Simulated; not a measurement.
## Run report: Ac₂Se₅, nudged elastic band (part 1 of 2)

The run: nudged elastic band of Ac₂Se₅ (defect cell, 7 atoms in the cell). Method and program: DFT PBE, scalar-relativistic, plane waves, PAW, no spin polarisation.

The structure derives from a Materials Project entry. It belongs to a series of runs on one base structure; here: hop of Se into the vacancy. Figures and captions count atoms from 1; the log counts them from 0 in places.

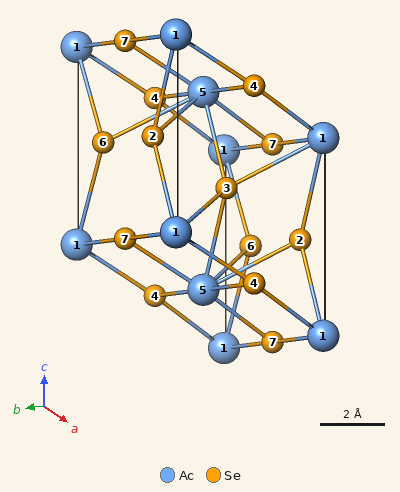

*The starting structure (ball-and-stick view of the reduced cell, seen at an oblique angle; atoms are numbered from 1 in the order of the input).*

Input file:
```yaml
crystal:
  lattice:
    - [-2.1786425126, 2.1786425126, 5.3972268578]
    - [2.1786425126, -2.1786425126, 5.3972268578]
    - [4.3572850252, 4.3572850252, -10.7944537156]
  atoms:
    - { symbol: Ac, position: [0.0171245075, 0.0171245075, 0.0171245075] }
    - { symbol: Se, position: [0.75, 0.25, 0.25] }
    - { symbol: Se, position: [0.25, 0.75, 0.25] }
    - { symbol: Se, position: [0.4713766277, 0.4713766277, -0.0286233723] }
    - { symbol: Ac, position: [-0.0171245075, -0.0171245075, 0.4828754925] }
    - { symbol: Se, position: [0.25, 0.75, 0.75] }
    - { symbol: Se, position: [0.5286233723, 0.5286233723, 0.5286233723] }
basis:
  ecutwfc: 600
  ecutrho_ratio: 5
kpoints:
  mp_grid: { grid: [4, 4, 4] }
hamiltonian:
  xc: pbe
scf:
  occupations: { method: gaussian, width: 0.05 }
output:
  forces: true
  stress: false
  eigenvalues: true
neb:
  images: 3
  climbing: immediate
  f_tol: 0.08
  max_iterations: 30
  order_check: false
  final_atoms:
    - { symbol: Ac, position: [0.01712454, 0.01712454, 0.01712454] }
    - { symbol: Se, position: [0.75, 0.25, 0.25] }
    - { symbol: Se, position: [0.25, 0.75, 0.25] }
    - { symbol: Se, position: [0.47137638, 0.47137638, -0.02862362] }
    - { symbol: Ac, position: [-0.01712454, -0.01712454, 0.48287546] }
    - { symbol: Se, position: [-0.25, 1.25, 0.75] }
    - { symbol: Se, position: [0.52862362, 0.52862362, 0.52862362] }
```

Launched with:
```bash
dft run input.yaml --threads 8 --pin off --max-ram 12288MiB --backend cpu --events-out ev --progress --plain --runs-dir out
```

What the program printed:
```
Warning: neb: disabling space-group detection — the band's intermediate images generally break the endpoint symmetry, so no spatial operation reduces the k-mesh or symmetrises the density, except that a semilocal band can use its path's symmetry ahead of convergence; time reversal is kept, so that k and −k are solved as one point where they differ and the mesh holds both, and exact exchange and, on two spinor components, a DFT+U term hold to it where the run has them: on two components no moment then forms, and a state that bears one, which a typed moment (crystal.atoms[].spin; refused beside efield: under a hybrid functional) reaches, can lie lower, under hf by electronvolts; crystal.symmetry.detect: false (a key that needs symmetry detection or time reversal refuses this as the deck is read) with time_reversal: false beside it drops time reversal too
basis.fft_grid_basis auto: the FFT boxes are laid along the combinations [[1, 1, 1], [0, 1, 0], [-1, 1, 0]] of the cell's own vectors, 6.162, 6.215 and 6.162 Å long. The dense box has 60×60×60 points. Along the cell's own vectors, as sized, it would have 60×60×120, 2.00 times as many. basis.fft_grid_basis: typed keeps the cell's own vectors: state it where this run's energies or levels are differenced outside the engine with another run's, or held beside a run that keeps those vectors.
Engine: dft, aarch64-unknown-linux-gnu
Pseudopotentials: kind: paw
Pseudopotential: Ac, paw, valence charge 21, recommended cutoff 590 eV (normal), Ac.paw
Pseudopotential: Se, paw, valence charge 16, recommended cutoff 420 eV (normal), Se.paw
Functional definition: PBE
  parameter kappa = 0.804
  parameter beta = 0.06672455060314922
  exchange = pbe_x(kappa = kappa, mu = beta*pi^2/3)
  correlation = pbe_c(beta = beta)
parallel-image band execution: 3 concurrent image workers
NEB image 0
Crystal: 7 atoms, lattice volume = 204.943 Å³
Basis set: ecut = 600 eV, 6885 PW (Γ), FFT grids on a1+a2+a3, a2, −a1+a2, exchange–correlation on 120×120×120 points (8 copies of the dense FFT grid, shifted against one another)
Bands: 74, of which v1, the nominal top of the filled ones, is band 61 counted from 1 (60 counted from 0)
Symmetry: 1 space group operations
k-points: 36 of 64 (time reversal used)
Non-local potential: Ac, projectors of the file, l = 0: 3, l = 1: 3, l = 2: 3, l = 3: 3
Non-local potential: Se, projectors of the file, l = 0: 2, l = 1: 2, l = 2: 3, l = 3: 1
PAW form: soft (Blöchl's): semilocal exchange-correlation on the pseudo side does not see the compensation charge
PAW one-centre angular grid: Ac, 590 points (default); XC on 64 Gauss nodes
PAW one-centre angular grid: Se, 590 points (default); XC on 64 Gauss nodes
Initial density: superposition of atomic densities (chi_scale 0.1, normalization cell, long waves kept (reshape's long-wave potential 0.01 eV rms))
Initial wavefunctions: pseudopotential atomic-orbital guess
Functional: x = pbe(κ = 0.804, μ = 0.2195149727645171), c = pbe(β = 0.06672455060314922)
SCF iter   1: F=—  HF=-59435.061890 eV  |F-HF|=—  |Δ(HF+E_count)|=         —  Δρ=9.50e-2  dr2=5.89e1  ethr=3.10e-3  ⟨swp⟩=12.9  Hψ=14872  notcnv=0
preconditioner: auto → LDOS  [metal: Δε(μ)=0.033 eV  Ē_g=5.840 eV  σ=0.050 eV  W_gap=0.34  n_scr=58 (ndim 8)  ℏωp=15.6 eV  f_vac=0.047  D(μ)=4.70/eV (n_scr^D=24)  β→1.0]
SCF iter   2: F=—  HF=-59424.797436 eV  |F-HF|=—  |Δ(HF+E_count)|=    1.03e1  Δρ=4.87e-2  dr2=7.28e0  ethr=3.10e-3  ⟨swp⟩=5.4  Hψ=6857  notcnv=0  defer=240
SCF iter   3: F=—  HF=-59423.148428 eV  |F-HF|=—  |Δ(HF+E_count)|=    1.65e0  Δρ=1.54e-2  dr2=4.82e-1  ethr=3.10e-3  ⟨swp⟩=5.0  Hψ=6101  notcnv=0  defer=257
SCF iter   4: F=—  HF=-59423.021157 eV  |F-HF|=—  |Δ(HF+E_count)|=   1.27e-1  Δρ=4.43e-3  dr2=8.34e-2  ethr=3.95e-4  ⟨swp⟩=3.6  Hψ=5187  notcnv=0  defer=258
SCF iter   5: F=—  HF=-59422.991660 eV  |F-HF|=—  |Δ(HF+E_count)|=   2.95e-2  Δρ=2.18e-3  dr2=1.96e-2  ethr=6.83e-5  ⟨swp⟩=3.0  Hψ=4910  notcnv=0  defer=258
SCF iter   6: F=—  HF=-59422.988061 eV  |F-HF|=—  |Δ(HF+E_count)|=   3.60e-3  Δρ=1.02e-3  dr2=5.13e-3  ethr=1.61e-5  ⟨swp⟩=2.1  Hψ=4797  notcnv=0  defer=258
SCF iter   7: F=—  HF=-59422.986825 eV  |F-HF|=—  |Δ(HF+E_count)|=   1.24e-3  Δρ=3.57e-4  dr2=6.71e-4  ethr=4.21e-6  ⟨swp⟩=2.0  Hψ=4589  notcnv=0  defer=258
SCF iter   8: F=—  HF=-59422.986683 eV  |F-HF|=—  |Δ(HF+E_count)|=   1.42e-4  Δρ=1.50e-4  dr2=1.19e-4  ethr=5.50e-7  ⟨swp⟩=2.0  Hψ=3133  notcnv=0  defer=258
SCF iter   9: F=—  HF=-59422.986654 eV  |F-HF|=—  |Δ(HF+E_count)|=   2.95e-5  Δρ=2.45e-5  dr2=1.92e-6  ethr=9.78e-8  ⟨swp⟩=2.0  Hψ=3273  notcnv=0  defer=258
SCF iter  10: F=—  HF=-59422.986490 eV  |F-HF|=—  |Δ(HF+E_count)|=   1.64e-4  Δρ=8.49e-6  dr2=4.36e-7  ethr=1.57e-9  ⟨swp⟩=2.0  Hψ=4328  notcnv=0  defer=258
SCF iter  11: F=-59422.986490 eV  HF=-59422.986490 eV  |F-HF|=1.27e-8  |Δ(HF+E_count)|=   9.95e-8  Δρ=2.76e-6  dr2=1.69e-8  ethr=8.20e-11  ⟨swp⟩=19.1  Hψ=16483  notcnv=0
SCF 1 converged in 11 iterations: F = -59422.986490 eV  dr2 = 1.69e-8
  greatest PAW one-centre occupation: 1.000 electrons in one spin orbital (limit 2), on the Se atom at site 1 (counted from 0), in its partial waves of l = 2
NEB image 4
SCF iter   1: F=—  HF=-59435.061895 eV  |F-HF|=—  |Δ(HF+E_count)|=         —  Δρ=9.50e-2  dr2=5.89e1  ethr=3.10e-3  ⟨swp⟩=12.9  Hψ=14876  notcnv=0
SCF iter   2: F=—  HF=-59424.797266 eV  |F-HF|=—  |Δ(HF+E_count)|=    1.03e1  Δρ=4.87e-2  dr2=7.29e0  ethr=3.10e-3  ⟨swp⟩=5.6  Hψ=6939  notcnv=0  defer=245
SCF iter   3: F=—  HF=-59423.148468 eV  |F-HF|=—  |Δ(HF+E_count)|=    1.65e0  Δρ=1.54e-2  dr2=4.81e-1  ethr=3.10e-3  ⟨swp⟩=5.2  Hψ=6253  notcnv=0  defer=259
SCF iter   4: F=—  HF=-59423.020958 eV  |F-HF|=—  |Δ(HF+E_count)|=   1.28e-1  Δρ=4.43e-3  dr2=8.30e-2  ethr=3.94e-4  ⟨swp⟩=3.4  Hψ=5112  notcnv=0  defer=259
SCF iter   5: F=—  HF=-59422.991663 eV  |F-HF|=—  |Δ(HF+E_count)|=   2.93e-2  Δρ=2.18e-3  dr2=1.96e-2  ethr=6.81e-5  ⟨swp⟩=3.0  Hψ=4910  notcnv=0  defer=259
SCF iter   6: F=—  HF=-59422.988076 eV  |F-HF|=—  |Δ(HF+E_count)|=   3.59e-3  Δρ=1.02e-3  dr2=5.18e-3  ethr=1.61e-5  ⟨swp⟩=2.1  Hψ=4786  notcnv=0  defer=259
SCF iter   7: F=—  HF=-59422.986828 eV  |F-HF|=—  |Δ(HF+E_count)|=   1.25e-3  Δρ=3.57e-4  dr2=6.70e-4  ethr=4.24e-6  ⟨swp⟩=2.0  Hψ=4588  notcnv=0  defer=259
SCF iter   8: F=—  HF=-59422.986684 eV  |F-HF|=—  |Δ(HF+E_count)|=   1.45e-4  Δρ=1.50e-4  dr2=1.20e-4  ethr=5.49e-7  ⟨swp⟩=2.0  Hψ=3129  notcnv=0  defer=259
SCF iter   9: F=—  HF=-59422.986654 eV  |F-HF|=—  |Δ(HF+E_count)|=   2.97e-5  Δρ=2.46e-5  dr2=1.93e-6  ethr=9.82e-8  ⟨swp⟩=2.0  Hψ=3272  notcnv=0  defer=259
SCF iter  10: F=—  HF=-59422.986490 eV  |F-HF|=—  |Δ(HF+E_count)|=   1.64e-4  Δρ=8.54e-6  dr2=4.43e-7  ethr=1.58e-9  ⟨swp⟩=2.0  Hψ=4338  notcnv=0  defer=259
SCF iter  11: F=-59422.986490 eV  HF=-59422.986490 eV  |F-HF|=1.29e-8  |Δ(HF+E_count)|=   9.99e-8  Δρ=2.77e-6  dr2=1.70e-8  ethr=8.20e-11  ⟨swp⟩=17.3  Hψ=18885  notcnv=0
SCF 2 converged in 11 iterations: F = -59422.986490 eV  dr2 = 1.70e-8
[... from here on the iterations of each SCF are left out, up to the last one ...]
NEB end point (image 0): max|allowed force component| = 1.400e-3 eV/Å (the criterion of neb.relax_end_points is 1.600e-2)
NEB end point (image 4): max|allowed force component| = 1.395e-3 eV/Å (the criterion of neb.relax_end_points is 1.600e-2)
NEB image 1
preconditioner: auto → LDOS  [metal: Δε(μ)=0.009 eV  Ē_g=5.862 eV  σ=0.050 eV  W_gap=0.10  n_scr=58 (ndim 8)  ℏωp=15.6 eV  f_vac=0.047  D(μ)=7.27/eV (n_scr^D=58)  β→1.0]
SCF 3 converged in 13 iterations: F = -59422.877931 eV  dr2 = 3.36e-8
NEB image 2
preconditioner: auto → LDOS  [metal: Δε(μ)=0.029 eV  Ē_g=5.907 eV  σ=0.050 eV  W_gap=0.31  n_scr=58 (ndim 8)  ℏωp=15.6 eV  f_vac=0.045  D(μ)=7.35/eV (n_scr^D=62)  β→1.0]
SCF 4 converged in 11 iterations: F = -59422.878631 eV  dr2 = 7.89e-8
NEB image 3
SCF 5 converged in 13 iterations: F = -59422.877931 eV  dr2 = 3.41e-8
NEB iter   1: max|band force component| = 3.155e-1 eV/Å  barrier→ = 0.1086 eV  barrier← = 0.1086 eV  CI = image 1  Δτ_max = 0.1907 Å  (59 SCF iters)
NEB image 1
Initial density: handed on by an earlier stage of this run
Initial wavefunctions: those handed on with the density
preconditioner: auto → LDOS  [metal: Δε(μ)=0.007 eV  Ē_g=11.007 eV  σ=0.050 eV  W_gap=0.08  n_scr=58 (ndim 8)  ℏωp=18.0 eV  f_vac=0.075  D(μ)=6.93/eV (n_scr^D=58)  β→1.0]
SCF 6 converged in 10 iterations: F = -59422.939208 eV  dr2 = 4.69e-8
NEB image 2
preconditioner: auto → LDOS  [metal: Δε(μ)=0.031 eV  Ē_g=11.008 eV  σ=0.050 eV  W_gap=0.34  n_scr=58 (ndim 8)  ℏωp=18.0 eV  f_vac=0.079  D(μ)=3.04/eV (n_scr^D=20)  β→1.0]
SCF 7 converged in 10 iterations: F = -59423.108984 eV  dr2 = 2.44e-8
NEB image 3
preconditioner: auto → LDOS  [metal: Δε(μ)=0.015 eV  Ē_g=11.003 eV  σ=0.050 eV  W_gap=0.17  n_scr=58 (ndim 8)  ℏωp=18.0 eV  f_vac=0.075  D(μ)=7.49/eV (n_scr^D=70)  β→1.0]
SCF 8 converged in 10 iterations: F = -59422.925100 eV  dr2 = 3.16e-8
NEB iter   2: max|band force component| = 3.604e-1 eV/Å  barrier→ = 0.0614 eV  barrier← = 0.0614 eV  CI = image 3  Δτ_max = 0.1002 Å  (30 SCF iters)
[... from here on the SCF iterations and repeated set-up lines of each step are left out, up to the last step ...]
NEB image 1
SCF 9 converged in 10 iterations: F = -59423.014783 eV  dr2 = 3.31e-8
NEB image 2
SCF 10 converged in 12 iterations: F = -59423.266495 eV  dr2 = 4.18e-8
NEB image 3
SCF 11 converged in 9 iterations: F = -59422.987415 eV  dr2 = 2.36e-8
NEB iter   3: max|band force component| = 3.743e-1 eV/Å  barrier→ = -0.0009 eV  barrier← = -0.0009 eV  CI = image 3  Δτ_max = 0.0993 Å  (31 SCF iters)
NEB image 1
SCF 12 converged in 9 iterations: F = -59423.075228 eV  dr2 = 9.53e-8
NEB image 2
SCF 13 converged in 9 iterations: F = -59423.352785 eV  dr2 = 1.32e-8
NEB image 3
SCF 14 converged in 9 iterations: F = -59422.997869 eV  dr2 = 2.98e-8
NEB iter   4: max|band force component| = 2.977e-1 eV/Å  barrier→ = -0.0114 eV  barrier← = -0.0114 eV  CI = image 3  Δτ_max = 0.1959 Å  (27 SCF iters)
NEB image 1
SCF 15 converged in 8 iterations: F = -59423.134675 eV  dr2 = 2.82e-8
NEB image 2
SCF 16 converged in 9 iterations: F = -59423.239614 eV  dr2 = 6.26e-8
NEB image 3
SCF 17 converged in 8 iterations: F = -59423.009324 eV  dr2 = 4.61e-8
NEB iter   5: max|band force component| = 9.849e-1 eV/Å  barrier→ = -0.0228 eV  barrier← = -0.0228 eV  CI = image 3  Δτ_max = 0.0994 Å  (25 SCF iters)
NEB image 1
SCF 18 converged in 7 iterations: F = -59423.142709 eV  dr2 = 1.16e-8
NEB image 2
SCF 19 converged in 9 iterations: F = -59423.310076 eV  dr2 = 8.12e-9
NEB image 3
SCF 20 converged in 8 iterations: F = -59423.016226 eV  dr2 = 1.66e-8
NEB iter   6: max|band force component| = 2.018e-1 eV/Å  barrier→ = -0.0297 eV  barrier← = -0.0297 eV  CI = image 3  Δτ_max = 0.0340 Å  (24 SCF iters)
NEB image 1
SCF 21 converged in 7 iterations: F = -59423.155358 eV  dr2 = 1.61e-8
NEB image 2
SCF 22 converged in 8 iterations: F = -59423.311362 eV  dr2 = 1.63e-8
NEB image 3
SCF 23 converged in 7 iterations: F = -59423.016312 eV  dr2 = 7.82e-8
NEB iter   7: max|band force component| = 1.251e-1 eV/Å  barrier→ = -0.0298 eV  barrier← = -0.0298 eV  CI = image 3  Δτ_max = 0.1606 Å  (22 SCF iters)
NEB image 1
SCF 24 converged in 8 iterations: F = -59423.198026 eV  dr2 = 1.13e-8
NEB image 2
SCF 25 converged in 8 iterations: F = -59423.239009 eV  dr2 = 4.46e-8
NEB image 3
SCF 26 converged in 8 iterations: F = -59422.994447 eV  dr2 = 9.76e-8
NEB iter   8: max|band force component| = 1.271e-1 eV/Å  barrier→ = -0.0080 eV  barrier← = -0.0080 eV  CI = image 3  Δτ_max = 0.0723 Å  (24 SCF iters)
NEB image 1
SCF 27 converged in 7 iterations: F = -59423.215291 eV  dr2 = 3.71e-8
NEB image 2
SCF 28 converged in 8 iterations: F = -59423.202683 eV  dr2 = 1.20e-8
NEB image 3
SCF 29 converged in 8 iterations: F = -59422.984159 eV  dr2 = 1.08e-8
NEB iter   9: max|band force component| = 1.657e-1 eV/Å  barrier→ = 0.0023 eV  barrier← = 0.0023 eV  CI = image 3  Δτ_max = 0.0362 Å  (23 SCF iters)
NEB image 1
SCF 30 converged in 6 iterations: F = -59423.222703 eV  dr2 = 2.01e-8
NEB image 2
SCF 31 converged in 7 iterations: F = -59423.183860 eV  dr2 = 4.42e-9
NEB image 3
SCF 32 converged in 7 iterations: F = -59422.987852 eV  dr2 = 1.38e-8
NEB iter  10: max|band force component| = 4.860e-2 eV/Å  barrier→ = -0.0014 eV  barrier← = -0.0014 eV  CI = image 3  Δτ_max = 0.0498 Å  (20 SCF iters)
NEB image 3
SCF 33 converged in 7 iterations: F = -59422.991166 eV  dr2 = 4.44e-8
NEB iter  11: max|band force component| = 1.558e-1 eV/Å  barrier→ = -0.0047 eV  barrier← = -0.0047 eV  CI = image 3  Δτ_max = 0.0449 Å  (7 SCF iters)
NEB image 1
preconditioner: auto → Resta (q_TF=auto, 2.502 Å⁻¹)  ε∞=3.6  [insulator: Δε(μ)=0.116 eV  Ē_g=11.126 eV  σ=0.050 eV  W_gap=0.56  n_scr=58 (ndim 8)  ℏωp=18.0 eV  f_vac=0.077  D(μ)=0.95/eV (n_scr^D=0)  ε∞_Penn≈3.6]
SCF 34 converged in 5 iterations: F = -59423.218255 eV  dr2 = 5.36e-8
NEB image 2
preconditioner: auto → Resta (q_TF=auto, 2.502 Å⁻¹)  ε∞=3.6  [insulator: Δε(μ)=0.149 eV  Ē_g=11.120 eV  σ=0.050 eV  W_gap=0.61  n_scr=58 (ndim 8)  ℏωp=18.0 eV  f_vac=0.076  D(μ)=1.10/eV (n_scr^D=0)  ε∞_Penn≈3.6]
SCF 35 converged in 6 iterations: F = -59423.191780 eV  dr2 = 2.93e-8
NEB image 3
iter 1 solved again at ethr=5.16e-5 eV; its pass at ethr=3.10e-3 eV (dr2=6.30e-2 eV) is discarded
SCF iter   1: F=—  HF=-59423.007088 eV  |F-HF|=—  |Δ(HF+E_count)|=         —  Δρ=4.50e-3  dr2=6.52e-2  ethr=5.16e-5  ⟨swp⟩=4.9  Hψ=11752  notcnv=0  defer=3
preconditioner: auto → LDOS  [metal: Δε(μ)=0.046 eV  Ē_g=11.013 eV  σ=0.050 eV  W_gap=0.47  n_scr=58 (ndim 8)  ℏωp=18.0 eV  f_vac=0.071  D(μ)=3.37/eV (n_scr^D=20)  β→1.0]
SCF iter   2: F=—  HF=-59423.009527 eV  |F-HF|=—  |Δ(HF+E_count)|=   2.44e-3  Δρ=4.47e-3  dr2=6.75e-2  ethr=5.16e-5  ⟨swp⟩=6.5  Hψ=6397  notcnv=0  defer=11
SCF iter   3: F=—  HF=-59422.987861 eV  |F-HF|=—  |Δ(HF+E_count)|=   2.17e-2  Δρ=3.76e-4  dr2=1.10e-4  ethr=5.16e-5  ⟨swp⟩=3.9  Hψ=5763  notcnv=0  defer=36
SCF iter   4: F=—  HF=-59422.987939 eV  |F-HF|=—  |Δ(HF+E_count)|=   7.82e-5  Δρ=7.79e-5  dr2=1.11e-5  ethr=8.99e-8  ⟨swp⟩=2.0  Hψ=3531  notcnv=0  defer=36
SCF iter   5: F=—  HF=-59422.987781 eV  |F-HF|=—  |Δ(HF+E_count)|=   1.58e-4  Δρ=2.41e-5  dr2=2.08e-6  ethr=9.12e-9  ⟨swp⟩=3.0  Hψ=5022  notcnv=0  defer=36
SCF iter   6: F=—  HF=-59422.987781 eV  |F-HF|=—  |Δ(HF+E_count)|=   1.51e-7  Δρ=1.09e-5  dr2=3.17e-7  ethr=1.71e-9  ⟨swp⟩=2.0  Hψ=4807  notcnv=0  defer=36
SCF iter   7: F=-59422.987781 eV  HF=-59422.987781 eV  |F-HF|=3.80e-8  |Δ(HF+E_count)|=   2.50e-8  Δρ=4.26e-6  dr2=5.41e-8  ethr=8.20e-11  ⟨swp⟩=13.6  Hψ=14936  notcnv=0
SCF 36 converged in 7 iterations: F = -59422.987781 eV  dr2 = 5.41e-8
NEB iter  12: max|band force component| = 2.159e-2 eV/Å  barrier→ = -0.0013 eV  barrier← = -0.0013 eV  CI = image 3  Δτ_max = 0.0000 Å  (18 SCF iters)
```

The run behind this (7 atoms in its input) needed 13 min (wall time) on 8 threads of Arm Neoverse V1, with a peak memory of 4.4 GiB. The host was shared with other jobs. The program was a development build.
